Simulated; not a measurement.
## C8H18As2N2Ni: single-point calculation

- system: C8H18As2N2Ni (trans-Ni(CN)2(AsMe3)2)
- method: RKS B3LYP-D4/6-31G

The geometry comes from this level: PBE-D4/def2-SVP.

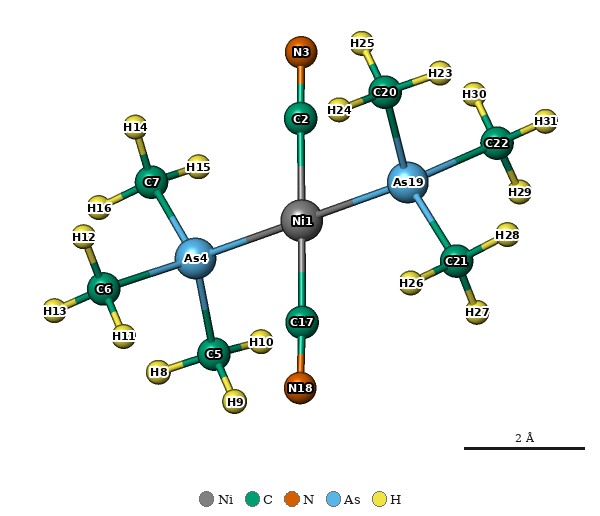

*The input geometry (ball-and-stick view, seen at a tilt; atoms are numbered from 1 in the order of the input). Sticks mark near contacts.*

Key numbers:

| quantity | value |
| --- | --- |
| outcome | converged |
| total energy | −174274.2647 eV |
| mean-field energy | −174272.4655 eV |
| dispersion energy | −1.7991 eV |
| SCF solution under orbital rotations | stable |
| HOMO | −6.14 eV |
| LUMO | −1.04 eV |
| hardware | 4 threads of Arm Neoverse V1, 23 GiB of memory available, shared host |
| wall time | 14 s (CPU time 52 s) |
| peak memory | 1.1 GiB |

Input:
```yaml
crystal:
  periodic: [false, false, false]
  atoms:
    - {symbol: Ni, position_ang: [-0.002614, -0.000392, -0.011357]}
    - {symbol: C, position_ang: [1.835573, -0.125693, -0.051886]}
    - {symbol: N, position_ang: [3.012548, -0.241656, -0.065295]}
    - {symbol: As, position_ang: [0.040239, 2.262185, -0.014623]}
    - {symbol: C, position_ang: [-1.031937, 3.075619, -1.429442]}
    - {symbol: C, position_ang: [-0.736629, 3.035436, 1.601747]}
    - {symbol: C, position_ang: [1.770521, 3.151802, -0.172061]}
    - {symbol: H, position_ang: [-1.037094, 4.178064, -1.325120]}
    - {symbol: H, position_ang: [-2.057256, 2.668550, -1.342240]}
    - {symbol: H, position_ang: [-0.610269, 2.793690, -2.412919]}
    - {symbol: H, position_ang: [-1.764131, 2.636377, 1.699694]}
    - {symbol: H, position_ang: [-0.137833, 2.723919, 2.478521]}
    - {symbol: H, position_ang: [-0.754088, 4.140525, 1.531706]}
    - {symbol: H, position_ang: [2.424135, 2.795860, 0.646098]}
    - {symbol: H, position_ang: [2.234535, 2.850972, -1.130076]}
    - {symbol: H, position_ang: [1.650779, 4.251761, -0.128418]}
    - {symbol: C, position_ang: [-1.840353, 0.125392, 0.048319]}
    - {symbol: N, position_ang: [-3.015976, 0.246218, 0.094886]}
    - {symbol: As, position_ang: [-0.042627, -2.262708, -0.002713]}
    - {symbol: C, position_ang: [0.912747, -3.049779, 1.507608]}
    - {symbol: C, position_ang: [-1.778177, -3.155520, 0.025979]}
    - {symbol: C, position_ang: [0.865641, -3.058517, -1.537441]}
    - {symbol: H, position_ang: [0.927967, -4.153793, 1.422327]}
    - {symbol: H, position_ang: [0.413173, -2.752716, 2.449199]}
    - {symbol: H, position_ang: [1.941968, -2.643340, 1.495806]}
    - {symbol: H, position_ang: [-2.331339, -2.819889, 0.923052]}
    - {symbol: H, position_ang: [-2.352425, -2.835969, -0.863724]}
    - {symbol: H, position_ang: [-1.652700, -4.255678, 0.033685]}
    - {symbol: H, position_ang: [0.339211, -2.763922, -2.465074]}
    - {symbol: H, position_ang: [1.895689, -2.654557, -1.557944]}
    - {symbol: H, position_ang: [0.880703, -4.162239, -1.448285]}
basis:
  gaussian: {orbitals: 6-31G}
hamiltonian: {xc: {name: B3LYP}, dispersion: d4}
scf: {omitted_lower_state_checks: [starts]}
output: {orbitals: {seedname: orbitals}}
```

Launched with:
```bash
dft run in.yaml --threads 4 --pin off --events-out ev --progress --plain --max-ram 9574MiB
```

What the program printed:
```
Functional definition: B3LYP
  name "B3LYP"
  cite "Stephens, Devlin, Chabalowski & Frisch, J. Phys. Chem. 98, 11623 (1994) doi:10.1021/j100096a001"
  cite "Becke, Phys. Rev. A 38, 3098 (1988) doi:10.1103/PhysRevA.38.3098"
  cite "Lee, Yang & Parr, Phys. Rev. B 37, 785 (1988) doi:10.1103/PhysRevB.37.785"
  cite "Vosko, Wilk & Nusair, Can. J. Phys. 58, 1200 (1980) doi:10.1139/p80-159"
  parameter a0 = 0.2
  parameter ax = 0.72
  parameter ac = 0.81
  exchange = (1 - a0 - ax)*slater_x + ax*b88_x + a0*exact_x
  correlation = (1 - ac)*vwn_rpa_c + ac*lyp_c
these checks for a lower state are left out or cut short: starts
2629 factors; integrals over basis functions are off by at most 2.0e-4 eV
mean field evaluation 1: about -174248.0777 eV, gradient 1.0e2 eV
mean field evaluation 2: about -174186.8888 eV, gradient 2.5e2 eV
mean field evaluation 4: about -174269.4780 eV, gradient 4.0e1 eV
mean field evaluation 8: about -174272.0522 eV, gradient 3.0e-1 eV
mean field evaluation 16: about -174272.4652 eV, gradient 8.8e-3 eV
mean field -174272.46515827 eV, -6404.3949684469 hartree, gradient 5.0e-5 eV, S^2 0.000000; 0 other end points of the search recorded, 0 dependent functions left out
reference -174272.46553412 eV, -6404.3949822589 hartree; 87, 87 occupied and 126, 126 virtual orbitals, 2629 factors
Total energy: -174274.26465236 eV, -6404.4610986348 hartree
Checks for a lower state left out: starts
```

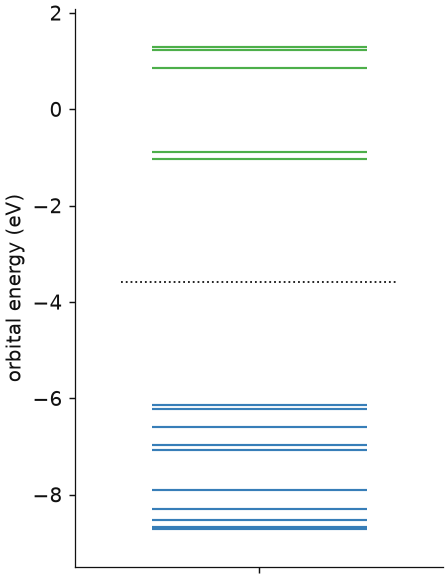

*Orbital energies near the frontier; the dotted line parts filled from empty levels, and levels within 0.02 eV of each other stand side by side.*

Highest filled −6.14 eV, lowest empty −1.04 eV, 5.10 eV apart.
